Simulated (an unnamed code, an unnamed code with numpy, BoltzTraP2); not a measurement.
## What limits the mobility in SiC (Moissanite 6H)

Wanted: Fröhlich constants, polaron energies and a first estimate of mobilities in SiC (Moissanite 6H).

Main program and level: unnamed code; DFT PBEsol, scalar-relativistic, plane waves, PAW.

**Measured values to reproduce.**

For SiC, 6H polytype (as-grown research grade wafer, Si-face (0001), before implantation, 300 K), “Lattice Defects and Exfoliation Efficiency of 6H-SiC via H2+ Implantation at Elevated Temperature” (2020, pmc:7765353) quotes earlier work: Raman mode (A1(LA), lower-frequency line) 504 cm⁻¹ [paper calls it second-order, but it is a folded longitudinal acoustic first-order mode]; Raman mode (A1(LA), higher-frequency line) 513 cm⁻¹ [paper calls it second-order, but it is a folded longitudinal acoustic first-order mode].

The database entry behind the starting cell differs from later determinations by our own check (an axis about 0.5 % long against later determinations), so it need not match the best structure at ambient conditions.

## (1) Set-up

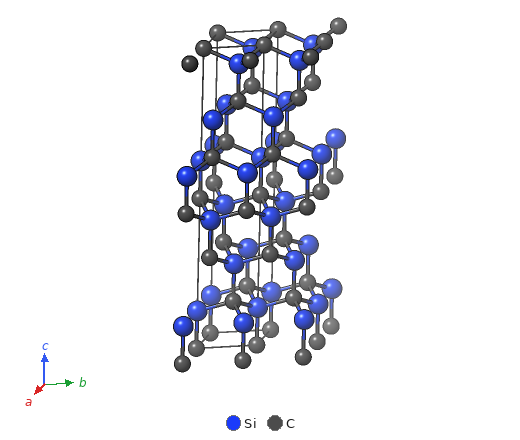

Start, viewed slightly off an axis; silicon blue, carbon dark grey. 2×2×1 cells are drawn. Bonds to atoms that aren't drawn are left out. Some periodic images of atoms are drawn too.

## (2) The cell as tabulated

The cell keeps its given size, so that the results do not carry the functional's error in volume. The ions relax in it.

input.yaml reads:

```yaml
crystal:
  lattice:
    - [3.095, 0.0, 0.0]
    - [-1.5475, 2.680349, 0.0]
    - [0.0, 0.0, 15.17]
  atoms:
    - { symbol: Si, position: [0.0, 0.0, 0.125] }
    - { symbol: Si, position: [0.0, 0.0, 0.625] }
    - { symbol: Si, position: [0.333333, 0.666667, 0.2917] }
    - { symbol: Si, position: [0.666667, 0.333333, 0.7917] }
    - { symbol: Si, position: [0.333333, 0.666667, 0.9583] }
    - { symbol: Si, position: [0.666667, 0.333333, 0.4583] }
    - { symbol: C, position: [0.0, 0.0, 0.0] }
    - { symbol: C, position: [0.0, 0.0, 0.5] }
    - { symbol: C, position: [0.333333, 0.666667, 0.1667] }
    - { symbol: C, position: [0.666667, 0.333333, 0.6667] }
    - { symbol: C, position: [0.333333, 0.666667, 0.8333] }
    - { symbol: C, position: [0.666667, 0.333333, 0.3333] }
kpoints:
  mp_grid: { grid: [12, 12, 2] }
hamiltonian:
  xc: pbesol
scf:
  occupations: { method: gaussian, width: 0.02 }
output:
  forces: true
  stress: true
  eigenvalues: true
  populations: true
  write_density: true
  write_potential: true
  elf: true
  volumetric_format: npy
relax:
  adjacent_minimum: "off"
  f_tol: 0.001
  max_steps: 60
```

Command:

```bash
dft run input.yaml --threads 4 --pin off --max-ram 16384MiB --backend cpu --events-out ev --progress --plain --runs-dir out
```

Numbers of over 12 decimals in the logs are rounded to 6 here.

Output:

```text
[...]
- { symbol: C, position: [0.666667, 0.333333, 0.333300] }
--- Löwdin populations: 12 sites ---
  site symbol       q [e]
     0     Si      2.9710
     1     Si      2.9710
     2     Si      2.9711
     3     Si      2.9711
     4     Si      2.9580
     5     Si      2.9580
     6      C      4.9644
     7      C      4.9644
     8      C      4.9537
     9      C      4.9537
    10      C      4.9515
    11      C      4.9515
  spilling = 0.009595 (of n_electrons = 48.000000)
[key lines of the parts left out:]
SCF converged after 6 iterations
Free energy (F): -5212.233194 eV
Fermi energy:    10.253543 eV
P = ⅓ Tr σ = -3.1560 GPa (-31.560 kbar)
```

The job ended after 18 s (4 threads of Arm Neoverse V2, shared host; peak memory 0.49 GiB; 71 s of CPU time).

Step by step:

```tsv
step	energy less that of the first step (eV)	largest force component (eV/Å)
1	0.0000	0.1432
2	-0.0007	0.0656
3	-0.0009	0.0095
4	-0.0009	0.0021
5	-0.0009	0.0000
```

Forces are held to the 12 operations that the run works with; a distortion that breaks them can't arise in this run.

Numbers from this step:

```yaml
free_energy: -5212.2332 eV
pressure: -3.156 GPa
energy_per_atom: -434.3528 eV
volume_per_atom: 10.49 Å³
vbm_k: 0, 0, 0
cbm_k: 0, -0.5, 0
gap_on_the_ground_state_mesh: 1.927 eV
direct_gap_on_the_ground_state_mesh: 3.025 eV
```

## (3) Effective masses

Central differences along 13 directions give the curvature at each extremum. Two step lengths are used, which the caption names.

input.yaml reads:

```yaml
crystal:
  lattice:
    - [3.0950002167, 0.0, 0.0]
    - [-1.5475001083, 2.6803488124, 0.0]
    - [0.0, 0.0, 15.17]
  atoms:
    - { symbol: Si, position: [0.0, 0.0, 0.1250583494] }
    - { symbol: Si, position: [0.0, 0.0, 0.6250583494] }
    - { symbol: Si, position: [0.3333333333, 0.6666666667, 0.2918384344] }
    - { symbol: Si, position: [0.6666666667, 0.3333333333, 0.7918384344] }
    - { symbol: Si, position: [0.3333333333, 0.6666666667, 0.9583279452] }
    - { symbol: Si, position: [0.6666666667, 0.3333333333, 0.4583279452] }
    - { symbol: C, position: [0.0, 0.0, -0.0003377884] }
    - { symbol: C, position: [0.0, 0.0, 0.4996622116] }
    - { symbol: C, position: [0.3333333333, 0.6666666667, 0.1668127793] }
    - { symbol: C, position: [0.6666666667, 0.3333333333, 0.6668127793] }
    - { symbol: C, position: [0.3333333333, 0.6666666667, 0.83330028] }
    - { symbol: C, position: [0.6666666667, 0.3333333333, 0.33330028] }
kpoints:
  mp_grid: { grid: [12, 12, 2] }
hamiltonian:
  xc: pbesol
scf:
  occupations: { method: gaussian, width: 0.01 }
  n_extra_bands: 18
output:
  eigenvalues: true
  eigenstates:
    kpoints:
      - [0.0, -0.5, 0.241761712]
      - [0.003940677, -0.501970338, 0.241761712]
      - [0.0, -0.496587274, 0.241761712]
      - [0.0, -0.5, 0.261076756]
      - [0.002786479, -0.498980078, 0.241761712]
      - [0.002786479, -0.503806401, 0.241761712]
      - [0.002786479, -0.50139324, 0.25541951]
      - [0.002786479, -0.50139324, 0.228103913]
      [... 98 more points cut here ...]
checkpoint:
  read: start.run
  write: ck
  compress: false
  write_wavefunctions: false
  write_every: 100000
```

Output:

```text
Warning: checkpoint.read: basis.xc_grid differs: saved 2, current 1 (points along each axis for each point of the dense box; where the key is left out runs that use forces, runs that use the stress, dielectric runs by a finite field, finite-displacement phonons, runs of phonons.displacement_patterns under a GGA or a meta-GGA, phonons by method: dfpt, dielectric runs by the response, runs on support functions, runs on [...]
[...]
--- Band table (eV; the first three rows and the last of 38) ---
  k-point 0: bands = [... 20 lower, 8.9857, 9.2646, 9.2899, 9.2899, 14.2705, 14.4414, 14.8466, 15.3576, ... 14 higher]
  k-point 1: bands = [... 20 lower, 9.1935, 9.1935, 9.1935, 9.1935, 14.3373, 14.3373, 15.0794, 15.0794, ... 14 higher]
  k-point 2: bands = [... 20 lower, 8.8422, 8.8745, 9.1862, 9.2425, 14.5898, 14.7846, 15.0304, 15.4909, ... 14 higher]
  k-point 37: bands = [... 20 lower, 6.6595, 6.6595, 7.0353, 7.0353, 12.8483, 12.8483, 13.5214, 13.5214, ... 14 higher]
[key lines of the parts left out:]
SCF converged after 6 iterations
Free energy (F): -5212.233322 eV
Fermi energy:    10.253579 eV
```

Run time: 15 s. Hardware: 4 threads; peak memory 0.57 GiB.

Numbers from this step:

```
free energy                     : -5212.2333 eV
gap                             : 1.919 eV
least direct gap at the extrema : 3.068 eV
```

Principal masses from central differences at 0.008 and 0.03 1/Å; none where several bands meet, where no mass tensor could be fitted or where the gap at the point is too small for a parabola. Band extrema:

```tsv
band	point	k1	k2	k3	valleys in the zone	degeneracy	E - E_VBM (eV)	direct gap there (eV)	m1 (m_e)	m2 (m_e)	m3 (m_e)	DOS mass of one valley (m_e)	conductivity mass (m_e)	non-parabolicity (1/eV)
conduction	(0,-0.5,0.24)	0	-0.5	0.2418	6	1	1.919	3.068	0.234	0.743	1.47	0.635	0.476	-
valence	Γ	0	0	0	1	2	0	4.981	-	-	-	-	-	-
```

The refined gap is 1.919 eV, 8 meV under the value on the ground-state mesh, which misses an extremum.

## (4) Deformation potentials

Levels of different cells share no zero. Differences between bands need none; single edges are taken against the potential at the nuclei.

This step: DFT PBEsol, scalar-relativistic, plane waves, PAW (unnamed code with numpy post-processing).

Numbers from this step:

| Quantity | Value |
| --- | --- |
| modulus for uniform scaling (Voigt) | 209.7 GPa |
| conduction volume potential | 3.549 eV, from the electrostatic potential at the nuclei |
| valence volume potential | 3.459 eV, from the electrostatic potential at the nuclei |
| longitudinal constants | 476.1, 476.1, 525.9 GPa, along x, y and z of the run's Cartesian frame, ions relaxed |
| bulk modulus | 209.7 GPa |
| volume deformation potential of the gap | 0.09 eV, dE_gap/dlnV |
| pressure coefficient of the gap | -0.4 meV/GPa |

Central differences at +-0.005; hydro per unit volume strain; mean over a degenerate set; potential at the nuclei: smooth potential under a Gaussian of 0.2 Å, mean over atoms; neither reference gives absolute potentials; axial rows are left out, since a level close to the edge can cross it under strain. Deformation, by row:

```tsv
strain	band	point	kx (Å⁻¹)	ky (Å⁻¹)	kz (Å⁻¹)	dE/d(strain), from the electrostatic potential at the nuclei (eV)	the same from the deepest semicore band (eV)	lowest branch less the mean (eV)	highest branch less the mean (eV)
hydro	conduction	(0,-0.5,0.24)	-1.015	0.586	-0.1	3.549	-	-	-
hydro	valence	Γ	0	0	0	3.459	-	0	0
```

One per cent more volume, by uniform scaling, moves the gap of 1.92 eV by +1 meV.

## (5) Zone-centre phonons and dielectric response

The response to fields and displacements at Γ gives ε∞, the Born charges and the optical modes.

This step: DFT PBEsol, scalar-relativistic, plane waves, PAW (unnamed code).

input.yaml, the sections that differ from step 3:

```yaml
scf:
  occupations: { method: fixed }
output:
  eigenvalues: true
phonons:
  method: dfpt
  dielectric: true
  rigid_motions: translations
# crystal, kpoints, hamiltonian: as in step 3
# checkpoint: removed
```

Output:

```text
[...]
Crystal: 12 atoms, lattice volume = 125.845 Å³
Basis set: ecut = 420 eV, 2451 PW (Γ), exchange–correlation on 48×48×216 points (8 copies of the dense FFT grid, shifted against one another)
Bands: 36, of which v1, the nominal top of the filled ones, is band 24 counted from 1 (23 counted from 0)
Symmetry: 12 space group operations
k-points: 86 of 288 (irreducible under 2 space group operations, time reversal used)
[...]
ω (cm⁻¹)  modes    IR ((D/Å)²/amu)
[...]
optical modes at Γ + LO–TO along q̂ = [0.0000, 1.0000, 0.0000]:
      ω (cm⁻¹)  modes    IR ((D/Å)²/amu)
[...]
optical modes at Γ + LO–TO along q̂ = [0.0000, 0.0000, 1.0000]:
      ω (cm⁻¹)  modes    IR ((D/Å)²/amu)
[...]
861.04      1             0.0821
        911.73      1             0.0000
        919.10      1             0.0000
        934.70      1           124.9067
[key lines of the parts left out:]
SCF converged after 10 iterations
Free energy (F): -5212.233194 eV
Fermi energy:    9.289911 eV
```

The job ended after 2.5 min (4 threads; peak memory 1.9 GiB; 9.6 min of CPU time).

This step gave:

* free energy: -5212.2332 eV
* point group: 6mm

ε∞:

```
7.14 0.00 0.00
0.00 7.14 0.00
0.00 0.00 7.39
```

ε₀ (ions relaxed, fixed cell):

```
10.51  0.00  0.00
 0.00 10.51  0.00
 0.00  0.00 11.01
```

Born charge (rows field, columns displacement) (e), principal values of the symmetric part by kind of site:

```tsv
atom	atoms with these values	low	middle	high	mean
Si1	2	2.60	2.68	2.68	2.65
Si3	2	2.71	2.71	2.79	2.74
Si5	2	2.69	2.69	2.88	2.75
C7	2	-2.71	-2.71	-2.70	-2.71
C9	2	-2.81	-2.67	-2.67	-2.72
C11	2	-2.76	-2.69	-2.69	-2.72
```

In full for Si3:

```
2.71 0.00 0.00
0.00 2.71 0.00
0.00 0.00 2.79
```

Transverse modes. Lines of the infrared spectrum (strongest = 100):

```tsv
position (cm⁻¹)	lines merged	IR intensity ((D/A)^2/amu), degenerate modes summed, relative
139	1	0.0
144	1	0.0
225	1	0.0
230	1	0.0
255	1	0.0
272	1	0.0
275	1	0.0
489	1	0.1
497	1	0.0
594	1	0.0
746	1	0.0
749	1	0.1
756	1	0.0
766	2	52
767	1	0.0
774	1	100
811	1	0.0
857	1	0.1
861	1	0.0
912	1	0.0
919	1	0.0
```

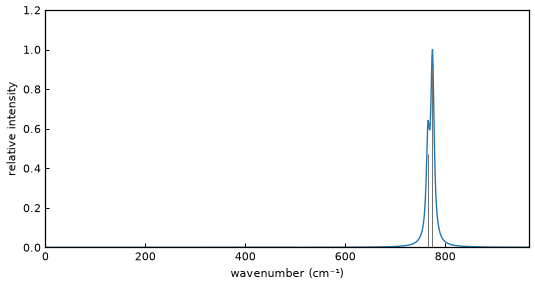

The infrared spectrum, broadened with Lorentzians of width 8 cm⁻¹; bars mark the lines.

No LO-TO term; unit eigenvectors of the mass-weighted matrix. The modes at Γ (shares of kinetic energy by element, %):

```tsv
mode	frequency (cm⁻¹)	symmetry	Si %	C %
1	0.0	-	70	30
2	0.0	-	70	30
3	0.0	-	70	30
4	139.3	E2	71	29
5	139.3	E2	71	29
6	143.6	E2	71	29
7	143.6	E2	71	29
8	225.1	E1	73	27
9	225.1	E1	73	27
10	230.4	E1	74	26
11	230.4	E1	74	26
12	254.9	E2	74	26
13	254.9	E2	74	26
14	272.3	B1	72	28
15	274.7	B1	72	28
16	488.7	A1	82	18
17	496.7	A1	82	18
18	593.7	B1	100	0
19	746.3	E2	26	74
20	746.3	E2	26	74
21	749.1	E1	27	73
22	749.1	E1	27	73
23	756.5	E1	26	74
24	756.5	E1	26	74
25	765.5	-	30	70
26	766.1	-	29	71
27	766.1	-	29	71
28	767.3	-	28	72
29	767.3	-	28	72
30	774.5	E1	30	70
```

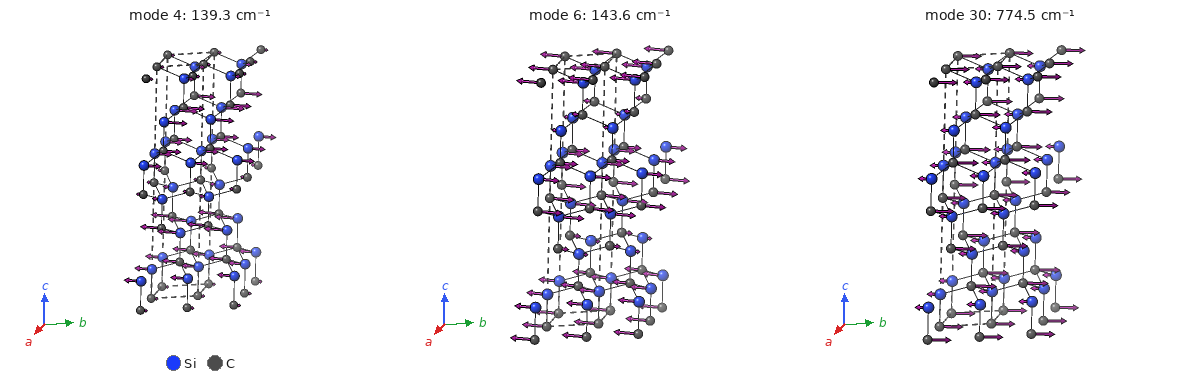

Displacement patterns of modes 4, 6 and 30 at Γ; arrows are exaggerated. Bonds to atoms that aren't drawn are left out. 2×2×1 cells are drawn. Some periodic images of atoms are drawn too.

The ions raise the dielectric constant from 7.22 to 10.7, as means over the axes. At Γ itself the modes leave out the LO-TO term; with it the longitudinal polar modes lie above their transverse partners.

## (6) Polaron and mobility models

The masses and dielectric data now enter closed formulas: Feynman's polaron for polar coupling, and, with the potentials and the stiffness, relaxation times for acoustic, polar and impurity scattering.

This step: DFT PBEsol, scalar-relativistic, plane waves, PAW (unnamed code with numpy post-processing).

This step gave:

```
electron hydrogenic level          : 56.8 meV, effective-mass donor or acceptor, conductivity mass and static constant
electron bohr radius               : 11.9 Å
Fröhlich estimate of the gap shift : -118.7 meV, zero-point, weak-coupling estimate
```

Parabolic valleys; elastic rates added, polar scattering with in-scattering (Rode's ladder). Holes at 300 K, model:

```tsv
n = N_ionised (cm^-3)	mobility (cm²/Vs)	|S| (uV/K)	conductivity (S/cm)	power factor (uW/cm K²)
1.00e15	253	1178	0.0405	0.0562
1.00e16	244	983	0.39	0.377
1.00e17	206	796	3.31	2.09
1.00e18	126	619	20.1	7.72
1.00e19	53.8	436	86.2	16.4
1.00e20	30.1	229	482	25.3
```

Isotropic Froehlich model, one effective LO mode; binding, v, w, mass and radius near 0 K, while the mobility takes v and w at 300 K. Polarons, by row:

```tsv
carrier	Froehlich alpha	alpha hw (meV)	Feynman binding energy (meV)	v	w	model mass v²/w² (band masses)	radius (Å)	Hellwarth mobility at 300 K (cm²/Vs)
electron	0.386	44.9	45.4	2.99	2.9	1.06	29.6	646
hole	0.635	73.8	74.8	3.02	2.87	1.11	14	145
```

300 K, model. Mobility, hole, mobility against carriers:

```tsv
carriers (cm^-3)	mobility, hole, mobility (cm²/Vs)
1.0e15	253
1.0e16	244
1.0e17	206
1.0e18	126
1.0e19	53.8
1.0e20	30.1
```

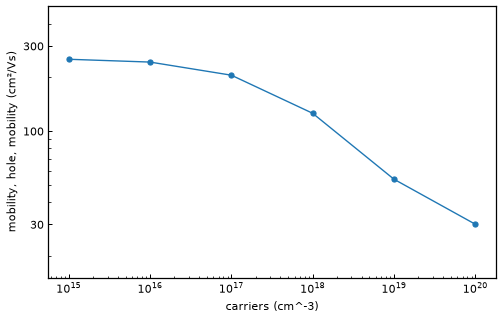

Mobility, hole, mobility against carriers.

Models at n = N_ionised = 1e16 cm^-3; no intervalley or optical deformation scattering. Electron mobility, Hellwarth polaron against temperature:

```tsv
temperature (K)	electron mobility, Hellwarth polaron (cm²/Vs)
100	1.9e6
150	31400
200	4310
300	646
400	263
500	156
700	87.2
```

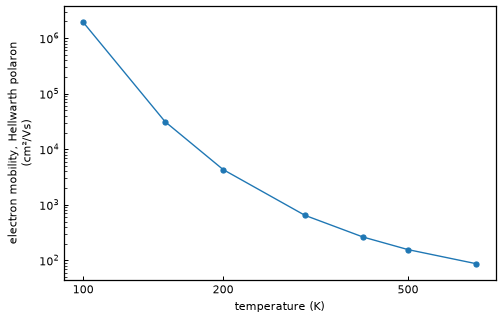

Electron mobility, Hellwarth polaron against temperature.

Models at n = N_ionised = 1e16 cm^-3; no intervalley or optical deformation scattering. Hole mobility against temperature; values in cm²/Vs:

```tsv
temperature (K)	Hellwarth polaron	acoustic	polar optical	impurity	total
100	4.4e5	2390	5.2e6	5840	1260
150	7070	1300	59800	9600	906
200	970	844	6430	13700	610
300	145	460	656	23000	244
400	59.1	299	195	33300	110
500	35.1	214	89.9	44400	60
700	19.6	129	35.5	69000	27.1
```

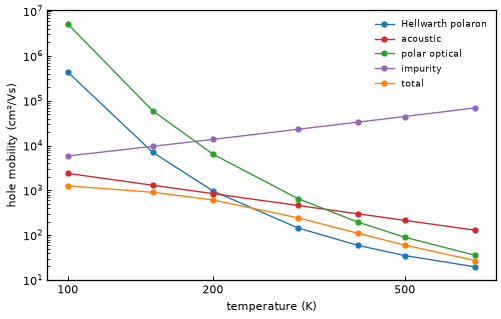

Hole mobility against temperature.

Formulas: α = (e²/4πε₀ħ)(1/ε∞ − 1/ε₀)√(m/2ħω) with the density-of-states mass of one valley; Feynman's variational v and w at temperature (Ōsaka), with Hellwarth's mobility on the conductivity mass; acoustic rate ∝ D² kT g(E)/C; Brooks–Herring impurities; elastic rates added at each energy, and the polar term solved with its in-scattering on Rode's ladder of energies E ± ħω; hydrogenic level 13.6 eV · m/ε₀² on the conductivity mass. The relaxation-time rows were computed again from the same inputs, since a first pass had left out the in-scattering and read low.

The models took:

| Property | Result |
| --- | --- |
| masses from | DFT PBEsol, scalar-relativistic, plane waves, PAW  |
| coupling from | DFT PBEsol, scalar-relativistic, plane waves, PAW  |
| ε∞ | 7.221  |
| ε static | 10.68  |
| LO energy | 116.3 meV, effective (Hellwarth-Biaggio B) |
| longitudinal modulus | 492.7 GPa |
| potential reference | electrostatic potential at the nuclei  |
| electron DOS mass | 0.635 m_e, one valley and band |
| electron conductivity mass | 0.476 m_e |
| electron valleys or bands | 6  |
| hole DOS mass | 1.71 m_e, one valley and band |
| hole conductivity mass | 1.22 m_e |
| hole valleys or bands | 2  |
| hole deformation potential | 4.9 eV (0.5 at least) |

## (7) Results

| Quantity | Value |
| --- | --- |
| electron polaron | α = 0.386, binding 45.4 meV, Hellwarth mobility (polar modes) 646 cm²/Vs at 300 K |
| hole polaron | α = 0.635, binding 74.8 meV, Hellwarth mobility (polar modes) 145 cm²/Vs at 300 K |
| hole mobility, model, 300 K, 1e17 cm⁻³ | 206 cm²/Vs |
| electron hydrogenic level | 56.8 meV, effective-mass donor or acceptor, conductivity mass and static constant |
| electron bohr radius | 11.9 Å |
| Fröhlich estimate of the gap shift | -118.7 meV, zero-point, weak-coupling estimate |

**Reading.** The relaxation-time mobilities include in-scattering, computed again from the inputs after a first pass without it. Both carriers couple weakly to the polar modes (α under 1), and a band picture holds. No relaxation-time mobility is given for the electron: the model takes no shear part into its acoustic potential for this edge. The continuum model cannot tell whether a carrier traps itself on a few atoms, as holes do in many halides and oxides. Two models stand side by side: the polaron model dresses the carrier and counts polar modes alone, while the relaxation-time model keeps the bare mass and adds acoustic and impurity scattering, so their mobilities need not agree. Hellwarth's formula also reads low where kT is well under the phonon energy, by about 3kT/2ħω. For holes at 300 K and 1e16 cm⁻³ the acoustic scattering limits the model's mobility. The masses differ strongly by direction, which one averaged mobility hides. These are closed-form models on parabolic, isotropic bands, good for trends. They leave out intervalley, optical deformation and piezoelectric scattering, so where polar coupling is weak the mobilities can be several times too high, for holes up to ten times. Semilocal functionals usually give gaps that are too small, and light masses that are too light along with them. The cell is held at the given size, where this functional leaves a pressure of -3.2 GPa; gaps, masses and elastic constants belong to that cell. Below cubic symmetry pressure strains the axes unequally, so the pressure coefficient is built from the potentials along the axes and differs from −a/B.

Calculation against experiment:

| quantity | measured | PBEsol |
| --- | --- | --- |
| Raman mode, A1(LA), lower-frequency line (cm⁻¹) | 504 | 489 (-3.0 %) |
| Raman mode, A1(LA), higher-frequency … (cm⁻¹) | 513 | 497 (-3.2 %) |

Measured values from pmc:7765353 (2020).

Verdict: The Raman mode is off by -3.0 %: fair agreement. The Raman mode is off by -3.2 %: fair agreement. The grades are ours: good and fair within 3 and 7 % for the Raman mode. 3 further measured lines are left out: they lack a usable label, or no computed mode of their label or degeneracy could be paired (by label, or within 15 % without labels). For Raman mode the calculation has a static lattice, without zero-point motion or thermal motion (measured at up to 300 K).

[Launcher and loader lines and one remark on files are left out of these logs.]

[Logs are printed without paths, hosts, clocks, repeated set-up lines and the standing remarks that a program may print on its own settings, such as how far it seeks lower states.]

[Hosts, paths, dates, database ids (printed as entryN), source tags and the programs' standing remarks are cut or masked in the printed files.]
